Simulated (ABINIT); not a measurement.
# Neighbours in GeI₂, shell by shell

GeI₂ in the trigonal space group P3̄m1, a = 4.200 Å and c = 6.900 Å. Cell and atoms were relaxed with PBEsol in ABINIT.

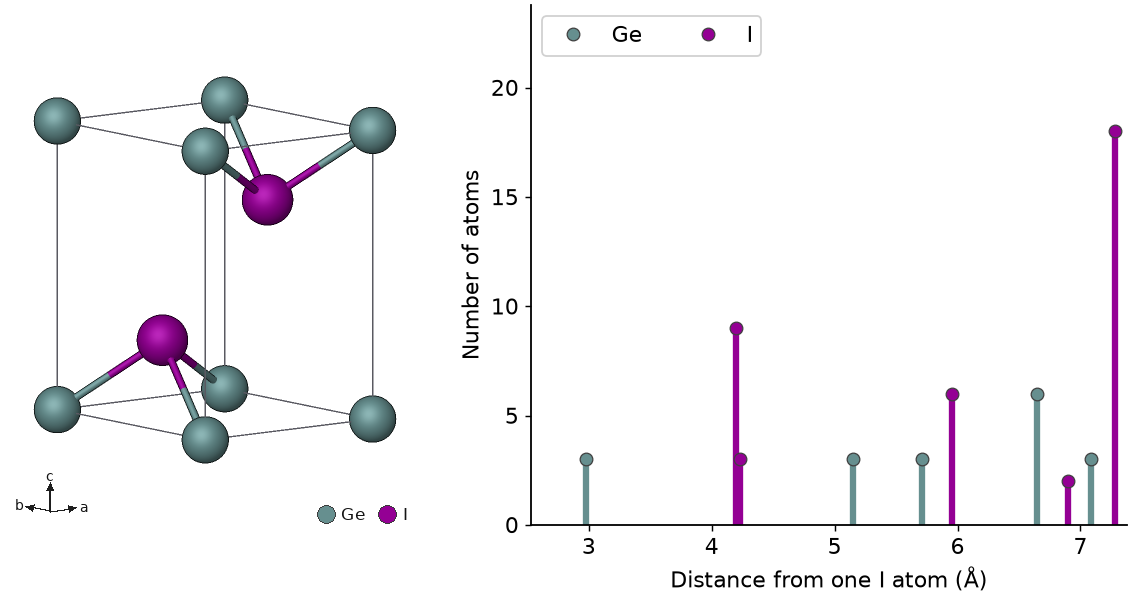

Counting outward from one I, the atoms come in shells: 3 Ge at 2.98 Å, 9 I at 4.20 Å, 3 I at 4.23 Å and 3 Ge at 5.15 Å. A pair distribution function has its peaks at these distances, each broadened by the atoms' motion. The nearest other I atoms lie 4.20 Å away, 1.41 times as far as the first shell.

| distance (Å) | element | atoms |
| --- | --- | --- |
| 2.981 | Ge | 3 |
| 4.201 | I | 9 |
| 4.231 | I | 3 |
| 5.150 | Ge | 3 |
| 5.707 | Ge | 3 |
| 5.951 | I | 6 |
| 6.645 | Ge | 6 |
| 6.900 | I | 2 |
| 7.086 | Ge | 3 |
| 7.281 | I | 18 |

Run time: 4.3 min on 8 MPI ranks of Arm Neoverse V2, shared host (ABINIT, relax cell and atoms, PBEsol, GeI2, 3 atoms, k-mesh 6×6×4, cutoff 39 Ha).
